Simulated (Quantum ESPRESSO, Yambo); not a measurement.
# Excitons of CaF2 (Fluorite) on ever denser meshes, part 2 of 5

Wanted: excitons and ε₂ of CaF2 (Fluorite), with cost.

Quantum ESPRESSO 7.5 and Yambo 5.3.0; PBE and many-body steps on it, plane waves. Known limits of the many-body steps: not at the basis limit; coarse k mesh; bindings not settled in the k mesh.

So far. Step 4 (Screening and self-energy, 4×4×4 mesh, 72 bands …): The gap on the mesh goes from 7.33 eV to 10.23 eV, a correction of +2.89 eV. Step 5 (Empty states on the mesh, 4×4×4 mesh, 21 bands): On this mesh the gap is 7.332 eV.

**7. Excitons**

Optical absorption needs the electron-hole interaction, solved here in a basis of vertical transitions on the mesh.

This step: Bethe-Salpeter equation on PBE with a scissors shift, plane waves, norm-conserving pseudopotentials.

Input file bse3.in:

```
optics
bss
bse
em1s
dipoles
rim_cut
RandQpts= 1000000
RandGvec= 1 RL
Chimod= "HARTREE"
BSKmod= "SEX"
BSEmod= "resonant"
BSSmod= "d"
BSENGexx= 20 Ry
BSENGBlk= 4 Ry
% BSEQptR
 1 | 1 |
%
% BSEBands
 7 | 16 |
%
% BEnRange
 0 | 13 | eV
%
% BDmRange
 0.1 | 0.1 | eV
%
BEnSteps= 131
% BLongDir
 1 | 0 | 0 |
%
% BndsRnXs
 2 | 21 |
%
NGsBlkXs= 4 Ry
% LongDrXs
 1 | 1 | 1 |
%
% KfnQP_E
 2.966 | 1.0 | 1.0 |
%
WRbsWF
FFTGvecs= 32 Ry
```

Run with:

```bash
> OMP_NUM_THREADS=1 mpirun -n 8 yambo -F bse3.in -J bse3 -C bse3 > bse3.log
```

The program printed:

```text
 Yambo, version 5.3.0

 [02] CORE Variables Setup
 =========================

  [... cell, symmetries and grids as in the set-up ...]

  [02.05] Energies & Occupations
  ==============================

  [X] === General ===
  [X] Electronic Temperature                        :  0.000000  0.000000 [eV K]
  [X] Bosonic    Temperature                        :  0.000000  0.000000 [eV K]
  [X] Finite Temperature mode                       : no
  [X] El. density                                   :  0.58914E+24 [cm-3]
  [X] Fermi Level                                   :  3.395673 [eV]

  [X] === Gaps and Widths ===
  [X] Conduction Band Min                           :  7.332258 [eV]
  [X] Valence Band Max                              :  0.000000 [eV]
  [X] Filled Bands                                  :  12
  [X] Empty Bands                                   :  13  21
  [X] Direct Gap                                    :  7.585010 [eV]
  [X] Direct Gap localized at k                     :  1
  [X] Indirect Gap                                  :  7.332258 [eV]
  [X] Indirect Gap between kpts                     :   7   1
  [X] Last valence band width                       :  0.829784 [eV]
  [X] 1st conduction band width                     :  2.070361 [eV]

 [03] Transferred momenta grid and indexing
 ==========================================

 [BZ sampling] Q-grid is User defined and/or read from the database

 IBZ Q-points                                      :   8
 BZ  Q-points                                      :   64

 K/Q-points units:
 rlu = crystal or reduced units; cc = cartesian coordinates; iku = interal k-units

 Q [1]          [rlu]:  0.000000  0.000000  0.000000
 Q [2]          [rlu]:  0.45732E-17  0.45732E-17  0.25000
 Q [3]          [rlu]: -0.91463E-17 -0.91463E-17 -0.50000
 Q [4]          [rlu]:  0.17148E-17  0.25000      0.25000
 Q [5]          [rlu]:  0.35773E-17  0.25000      0.50000
 Q [6]          [rlu]: -0.91463E-17  0.25000     -0.25000
 Q [7]          [rlu]: -0.34296E-17 -0.50000     -0.50000
 Q [8]          [rlu]:  0.250000 -0.500000 -0.250000

  [03.01] X + BSE indexes
  =======================

   [03.01.01] Sigma indexes
   ========================

 [04] Coloumb potential Random Integration (RIM)
 ===============================================

  [04.01] RIM initialization
  ==========================

  * Diagonal components only detected *

  8 x (sBL volume)        :  0.112787 [a.u.]
  sBZ random points       :  1000000
  Points outside the sBZ  :   7968281
  RL volume               :  0.902294 [a.u.]
  Integrated volume       :  0.905885 [a.u.]

  [04.02] RIM integrals
  =====================

  Gamma point sphere radius             :  0.087640 [a.u.]
  Points outside the sphere             :   800476
  [Int_sBZ(q=0) 1/q^2]*(Vol_sBZ)^(-1/3) =:  7.776341
                                 should be <:  7.795600

  Summary of Coulomb integrals for non-metallic bands |Q|[au] RIM/Bare

  Q [1] 0.100000E-4 0.997530 * Q [2] 0.263591 1.070250
  Q [4] 0.304368 1.068537 * Q [6] 0.430442 1.029264
  Q [5] 0.504738 1.023645 * Q [3] 0.527181 1.020007
  Q [7] 0.608736 1.016961 * Q [8] 0.680588 1.014075

 [WARNING] [BS] User bands 7-16 break level degeneracy

 [05] External/Internal QP corrections
 =====================================

 [QP_apply] Action to be applied: USER defined scissor

  [05.01]  QP corrections report
  ==============================

  [K+QP] === General ===
  [K+QP] Electronic Temperature                     :  0.000000  0.000000 [eV K]
  [K+QP] Bosonic    Temperature                     :  0.000000  0.000000 [eV K]
  [K+QP] Finite Temperature mode                    : no
  [K+QP] El. density                                :  0.58914E+24 [cm-3]
  [K+QP] Fermi Level                                :  0.000000 [eV]

  [K+QP] === Gaps and Widths ===
  [K+QP] Conduction Band Min                        :  10.29826 [eV]
  [K+QP] Valence Band Max                           :  0.000000 [eV]
[...]
[K+QP] Indirect Gap                               :  10.29826 [eV]
  [K+QP] Indirect Gap between kpts                  :   7   1
  [K+QP] Last valence band width                    :  0.829784 [eV]
  [K+QP] 1st conduction band width                  :  2.070361 [eV]

  [coarse-grid] Minimum Bare Gap        [ev]:  7.332258
  [coarse-grid] Minimum Gap Correction  [ev]:  2.966000

  Eqp @ K [1]
  -36.03113 -19.85520 -19.08481 -16.96209 -16.96209 -16.96209  -2.09024  -2.09024
   -2.09024  -0.25275  -0.25275  -0.25275  10.29826  12.15604  12.15605  14.19760
   14.19760  14.19760  19.95168  19.95168  19.95169
  Eqp @ K [2]
  -36.01470 -19.96631 -19.25234 -16.98282 -16.98282 -16.71653  -1.83824  -1.83824
   -1.66682  -0.80658  -0.50443  -0.50443  11.59476  12.26423  12.26423  13.81785
   14.06336  14.06336  17.96903  21.16743  21.16744
  Eqp @ K [3]
  -35.99820 -19.98825 -19.50990 -17.00334 -17.00334 -16.46020  -1.49648  -1.49648
   -1.27634  -1.22792  -0.82978  -0.82978  12.36862  12.36862  12.73533  13.73296
   13.93016  13.93017  16.73342  22.80971  22.80972
  Eqp @ K [4]
[...]
13.99724  13.99724  19.40666  20.31725  20.31725
  Eqp @ K [5]
[...]
-1.59219  -0.56758  -0.48121  -0.40075  11.54075  12.69340  12.85730  13.31887
   13.87992  15.35572  17.66995  20.40114  21.31483
  [... 2 further k-points ...]
  Eqp @ K [8]
  -35.98732 -19.84583 -19.84583 -17.06735 -16.62071 -16.62071  -2.23689  -2.11398
   -1.03335  -1.03335  -0.27483  -0.08882  11.43254  12.73021  12.92056  12.92056
   13.86393  17.42052  18.64396  18.64396  18.69467

 [06] Dipoles
 ============

  [06.01] Setup: observables and procedures
  =========================================

  [WARNING] [r,Vnl^pseudo] included in position and velocity dipoles.

  [WARNING] In case H contains other non local terms, these are neglected

 [07] Static Dielectric Matrix
 =============================

 [SLK-Inversion]  Pools        :  2
 [SLK-Inversion]  BLACS grid   :  2  2

 [WR./bse3//ndb.em1s]------------------------------------------------------------
  Brillouin Zone Q/K grids (IBZ/BZ)                :    8   64    8   64
  RL vectors                                       :   893 [WF]
  Coulomb cutoff potential                         : none
  Electronic Temperature                           :  0.000000 [K]
  Bosonic    Temperature                           :  0.000000 [K]
  Static diel. fun.  energies                      : Perdew, Burke & Ernzerhof(X)+Perdew, Burke & Ernzerhof(C)
  wavefunctions                                    : Perdew, Burke & Ernzerhof(X)+Perdew, Burke & Ernzerhof(C)
  Global Gauge                                     : length
  X matrix size                                    :   51
  X band range                                     :   2  21
  X e/h energy range                               : -1.000000 -1.000000 [eV]
  X Time ordering                                  : T
  X Hxc Kernel                                     : HARTREE
  X Drude frequency                                :  0.000000  0.000000
  X poles                                          :  100.0000 [o/o]
  RL vectors in the sum                            :   893
  [r,Vnl] included                                 : yes
  Field direction                                  :  0.577350E-5  0.577350E-5  0.577350E-5
  BZ energy Double Grid                            : no
  BZ energy DbGd points                            : 0
  BZ Q point size factor                           : -1.000000
  X Optical Averaged directions                    : none

 [08] Bethe Salpeter Equation driver
 ===================================

  [08.01] Bethe Salpeter Equation @q1
  ===================================

   [08.01.01] Transition pre-analysis @q1
   ======================================

   [08.01.02] Transition Groups build-up @q1
   =========================================

   [BSK] Transition groups (total):   32
   [BSK] Size (resonant):  1536
   [BSK]         (total):  1536
   [BSK] N. of matrices :  1

   [08.01.03] Loading Dipoles @q1
   ==============================

   [08.01.04] Independent Particles properties @q1
   ===============================================

   ==========================================================

   [BSE] Exchange components :   459
   [BSE] Correlation components :   51  229

    [08.01.05.01] Screened interaction header I/O
    =============================================

    [08.01.05.02] Main kernel loop
    ==============================

    [08.01.05.03] Wave-Function Phases
    ==================================

    [BSE] WF phases found       :  20.02604 [o/o]

   [08.01.06] BSE solver(s) @q1
   ============================

   [SLK-Digonalization]  Pools        :  2
   [SLK-Digonalization]  BLACS grid   :  2  2

   [08.01.07] Diago Solver @q1
   ===========================

 [11] Game Over & Game summary
```

Hardware: 8 MPI ranks of Arm Neoverse V2, shared host.

This step gave:

```yaml
transitions_in_the_window: 1536
direct_gap_of_the_transition_levels: 10.55 eV
lowest_state: 8.985 eV
first_strong_exciton_over_a_fiftieth_of_the_strongest_listed: 8.985 eV
binding_of_the_lowest_state_below_the_direct_gap: 1.566 eV
coulomb_term_of_one_mesh_cell: 1.494 eV
```

The binding is 1.0 times the screened Coulomb term of one mesh cell (1.49 eV), so it is not shown settled.

The lowest state lies at 8.985 eV, 1.566 eV under the direct gap.

Lines within 3 meV are set at the lowest of them, and the highest group, which the list may cut short, is left out; lines within 3 meV are set at the lowest of them, and the highest group, which the list may cut short, is left out. Lines of the exciton spectrum (strongest = 100):

```
position (eV)  lines merged  strength, relative
        8.985             3                  64
        9.052             2                 0.0
        9.089             3                 0.0
        9.214             3                 0.0
        9.702             3                 0.0
        9.752             1                 0.0
        9.806             3                  35
        9.907             3                 100
```

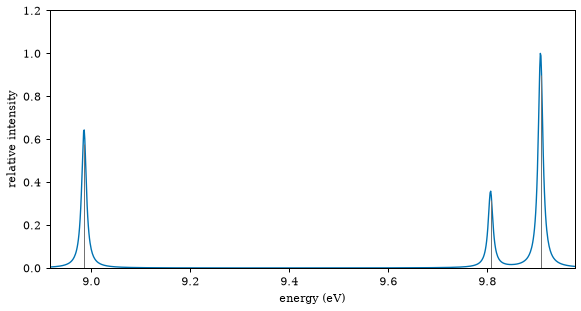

The exciton spectrum, broadened with Lorentzians of width 0.012 eV; bars mark the lines.

The ε₂ has structure finer than the step of the table below, so its rows give means over 0.5 eV, whole bins alone (the curve runs from 0 to 13 eV). Peaks (eV: height): BSE 9.00: 6.82, 9.90: 12.6, 10.50: 4.05; no electron-hole interaction 12.10: 2.78, 12.80: 4.29.

Field along x; broadening 0.1 eV; transition window only. Limits: finite bands, cutoff and mesh; coarse k mesh; exciton not shown settled in the k mesh. The ε₂ by photon energy; means over each step:

```
photon energy (eV)      BSE  no electron-hole interaction
               0.5  0.00349                       0.00194
               1.0  0.00389                       0.00210
               1.5  0.00437                       0.00228
               2.0  0.00494                       0.00249
               2.5  0.00563                       0.00273
               3.0  0.00648                       0.00301
               3.5  0.00755                       0.00333
               4.0  0.00891                       0.00370
               4.5   0.0107                       0.00414
               5.0   0.0131                       0.00467
               5.5   0.0163                       0.00531
               6.0   0.0211                       0.00609
               6.5   0.0285                       0.00706
               7.0   0.0410                       0.00830
               7.5   0.0652                       0.00991
               8.0    0.127                        0.0121
               8.5    0.486                        0.0151
               9.0     3.40                        0.0198
               9.5     2.11                        0.0282
              10.0     6.33                        0.0548
              10.5     2.39                         0.305
              11.0     1.34                         0.119
              11.5     1.16                         0.208
              12.0    0.744                          1.45
              12.5    0.603                          2.13
```

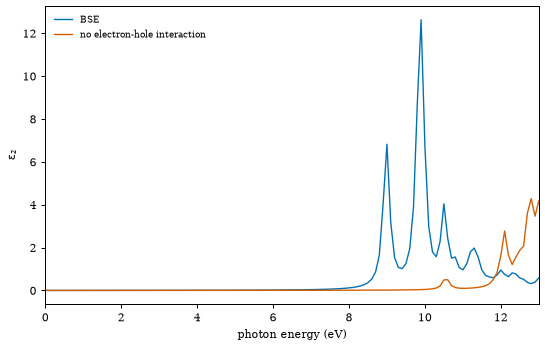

ε₂, plotted against photon energy.

The program warns that the window of bands cuts a degenerate level, which breaks the symmetry of states and spectrum.

**8. Triplet (no exchange term)**

bse4.in, as its differences from bse3.in of step 7:

```diff
@@ -12,3 +12,3 @@
 BSSmod= "d"
-BSENGexx= 20 Ry
+BSENGexx= 1 RL
 BSENGBlk= 4 Ry
```

Run with:

```bash
> OMP_NUM_THREADS=1 mpirun -n 8 yambo -F bse4.in -J bse4,bse3_W -C bse4 > bse4.log
```

The program printed:

```text
 Yambo, version 5.3.0

 [02] CORE Variables Setup
 =========================

  [... cell, symmetries and grids as in the set-up ...]

  [02.05] Energies & Occupations
  ==============================

  [X] === General ===
  [X] Electronic Temperature                        :  0.000000  0.000000 [eV K]
  [X] Bosonic    Temperature                        :  0.000000  0.000000 [eV K]
  [X] Finite Temperature mode                       : no
  [X] El. density                                   :  0.58914E+24 [cm-3]
  [X] Fermi Level                                   :  3.395673 [eV]

  [X] === Gaps and Widths ===
  [X] Conduction Band Min                           :  7.332258 [eV]
  [X] Valence Band Max                              :  0.000000 [eV]
  [X] Filled Bands                                  :  12
  [X] Empty Bands                                   :  13  21
  [X] Direct Gap                                    :  7.585010 [eV]
  [X] Direct Gap localized at k                     :  1
  [X] Indirect Gap                                  :  7.332258 [eV]
  [X] Indirect Gap between kpts                     :   7   1
  [X] Last valence band width                       :  0.829784 [eV]
  [X] 1st conduction band width                     :  2.070361 [eV]

 [03] Transferred momenta grid and indexing
 ==========================================

 IBZ Q-points                                      :   8
 BZ  Q-points                                      :   64

 K/Q-points units:
 rlu = crystal or reduced units; cc = cartesian coordinates; iku = interal k-units

 Q [1]          [rlu]:  0.000000  0.000000  0.000000
 Q [2]          [rlu]:  0.45732E-17  0.45732E-17  0.25000
 Q [3]          [rlu]: -0.91463E-17 -0.91463E-17 -0.50000
[...]
[K+QP] Direct Gap localized at k                  :  1
  [K+QP] Indirect Gap                               :  10.29826 [eV]
  [K+QP] Indirect Gap between kpts                  :   7   1
  [K+QP] Last valence band width                    :  0.829784 [eV]
  [K+QP] 1st conduction band width                  :  2.070361 [eV]

  [coarse-grid] Minimum Bare Gap        [ev]:  7.332258
  [coarse-grid] Minimum Gap Correction  [ev]:  2.966000

  Eqp @ K [1]
  -36.03113 -19.85520 -19.08481 -16.96209 -16.96209 -16.96209  -2.09024  -2.09024
   -2.09024  -0.25275  -0.25275  -0.25275  10.29826  12.15604  12.15605  14.19760
   14.19760  14.19760  19.95168  19.95168  19.95169
  Eqp @ K [2]
  -36.01470 -19.96631 -19.25234 -16.98282 -16.98282 -16.71653  -1.83824  -1.83824
[...]
14.06336  14.06336  17.96903  21.16743  21.16744
  Eqp @ K [3]
[...]
13.93016  13.93017  16.73342  22.80971  22.80972
  Eqp @ K [4]
[...]
13.99724  13.99724  19.40666  20.31725  20.31725
  Eqp @ K [5]
[...]
13.87992  15.35572  17.66995  20.40114  21.31483
  [... 2 further k-points ...]
  Eqp @ K [8]
  -35.98732 -19.84583 -19.84583 -17.06735 -16.62071 -16.62071  -2.23689  -2.11398
   -1.03335  -1.03335  -0.27483  -0.08882  11.43254  12.73021  12.92056  12.92056
   13.86393  17.42052  18.64396  18.64396  18.69467

 [06] Dipoles
 ============

  [06.01] Setup: observables and procedures
  =========================================

  [WARNING] [r,Vnl^pseudo] included in position and velocity dipoles.

  [WARNING] In case H contains other non local terms, these are neglected

 [07] Static Dielectric Matrix
 =============================

    [08.01.05.02] Main kernel loop
    ==============================

    [08.01.05.03] Wave-Function Phases
    ==================================

    [BSE] WF phases found       :  20.02604 [o/o]

   [08.01.06] BSE solver(s) @q1
   ============================

   [SLK-Digonalization]  Pools        :  2
   [SLK-Digonalization]  BLACS grid   :  2  2

   [08.01.07] Diago Solver @q1
   ===========================

 [11] Game Over & Game summary
```

The lowest triplet lies at 8.866 eV; without spin-orbit coupling triplets are dark, so no spectrum is read.

The program warns that the window of bands cuts a degenerate level, which breaks the symmetry of states and spectrum.

**9. Empty states on the mesh, 6×6×6 mesh, 21 bands**

This step: Quantum ESPRESSO 7.5; DFT, PBE, plane waves, norm-conserving pseudopotentials.

Input file pw.in:

```
&control
  calculation = 'nscf'
  prefix = 'x'
  outdir = 'o'
  pseudo_dir = 'pseudo'
/
&system
  ibrav = 0
  nat = 3
  ntyp = 2
  ecutwfc = 72.0
  nbnd = 21
  force_symmorphic = .true.
/
&electrons
  conv_thr = 1e-9
  electron_maxstep = 80
  diago_full_acc = .true.
  diago_thr_init = 5e-6
/
ATOMIC_SPECIES
  Ca 40.078 Ca.upf
  F 18.998 F.upf
CELL_PARAMETERS angstrom
  0.0000000000 2.7310000000 2.7310000000
  2.7310000000 0.0000000000 2.7310000000
  2.7310000000 2.7310000000 -0.0000000000
ATOMIC_POSITIONS crystal
  Ca 0.0000000000 0.0000000000 0.0000000000
  F 0.2500000000 0.2500000000 0.2500000000
  F 0.7500000000 0.7500000000 0.7500000000
K_POINTS automatic
  6 6 6 0 0 0
```

Run with:

```bash
> OMP_NUM_THREADS=1 mpirun -n 8 pw.x -nk 4 -in pw.in > pw.out
```

The program printed:

```text
[banner, memory and clock lines left out]
Program PWSCF v.7.5 starts

     Atomic positions and unit cell read from directory:
     o/x.save/

     Message from routine setup:
     using ibrav=0 with symmetry is DISCOURAGED, use correct ibrav instead

     bravais-lattice index     =            0
     lattice parameter (alat)  =       7.2985  a.u.
     unit-cell volume          =     274.9107 (a.u.)^3
     number of atoms/cell      =            3
     number of atomic types    =            2
     number of electrons       =        24.00
[...]
-32.6273 -16.5253 -15.7617 -13.5768 -13.5768 -13.4458   1.4256   1.4256
     1.5191   2.8469   3.0208   3.0208  11.3978  12.6401  12.6401  14.3921
    14.5600  14.5600  19.2560  20.9584  20.9584

          k = 0.2357 0.2357-0.2357 (  2824 PWs)   bands (ev):

   -32.6108 -16.5952 -15.9723 -13.5974 -13.5974 -13.1934   1.7080   1.7080
     1.9335   2.3614   2.7471   2.7471  12.5975  12.7468  12.7468  14.2079
    14.4263  14.4263  17.6844  22.3294  22.3294

          k =-0.3536-0.3536 0.3536 (  2824 PWs)   bands (ev):

     [... further k-points ...]

     highest occupied, lowest unoccupied level (ev):     3.3957   10.7279

     XML data file, pseudopotentials, collected wavefunctions
```

Run time: 1.5 s. Hardware: 8 MPI ranks; peak memory 0.05 GiB.

This step gave:

* gap: 7.332 eV
* k of the valence top: 0, -0.5, -0.5
* k of the conduction bottom: 0, 0, 0
* least direct gap: 7.585 eV
* k points computed: 16
* lowest point of the top converged band, above the valence top: 16.66 eV

On this mesh the gap is 7.332 eV.

**10. Conversion and set-up**

This step: Yambo 5.3.0; conversion and set-up on PBE, plane waves, norm-conserving pseudopotentials.

Run with:

```bash
> (cd o/x.save; p2y > p2y.log; mv SAVE ../..); yambo > setup.log
```

The program printed:

```text
 Yambo, version 5.3.0

 [02] CORE Variables Setup
 =========================

  [02.01] Unit cells
  ==================

  Cell kind             :  FCC
  Atoms in the cell     :  Ca  F
  number of Ca atoms    :  1
  number of F  atoms    :  2

  List of atomic masses
  Mass of Ca    :  40.07800
  Mass of F     :  18.99800

  List of atomic coordinates    : [cc]
  Ca1       :  0.000000  0.000000  0.000000  order 1
  F1       :  2.580421  2.580421  2.580421  order 2
  F2       :  7.741263  7.741263  7.741263  order 3

  Alat factors          :  5.160842  5.160842  5.160842 [a.u.]
[...]
Q [ 1]         [rlu]:  0.000000  0.000000  0.000000
 Q [ 2]         [rlu]:  0.65164E-17  0.65164E-17  0.16667
 Q [ 3]         [rlu]:  0.13033E-16  0.13033E-16  0.33333
[...]
Q [ 8]         [rlu]: -0.91463E-17  0.16667     -0.33333
 Q [ 9]         [rlu]: -0.13033E-16  0.16667     -0.16667
 Q [10]         [rlu]:  0.22864E-17  0.33333      0.33333
     [... 4 further rows ...]
 Q [15]         [rlu]:  0.166667  0.333333 -0.333333
 Q [16]         [rlu]:  0.166667 -0.500000 -0.333333

  [03.01] X indexes
  =================

   [03.01.01] Sigma indexes
   ========================

 [06] Game Over & Game summary
```

[end of part 2 of 5]

[Paths, hosts, dates, memory and timing lines, banners, echoed tables and standing remarks are left out of the program output.]

[Logs are printed without paths, hosts, clocks, repeated set-up lines and the standing remarks that a program may print on its own settings, such as how far it seeks lower states.]

[Runs of the session that timed out or met a known fault of the program may be left out.]

[Hosts, paths, dates, database ids (printed as entryN), source tags and the programs' standing remarks are cut or masked in the printed files.]
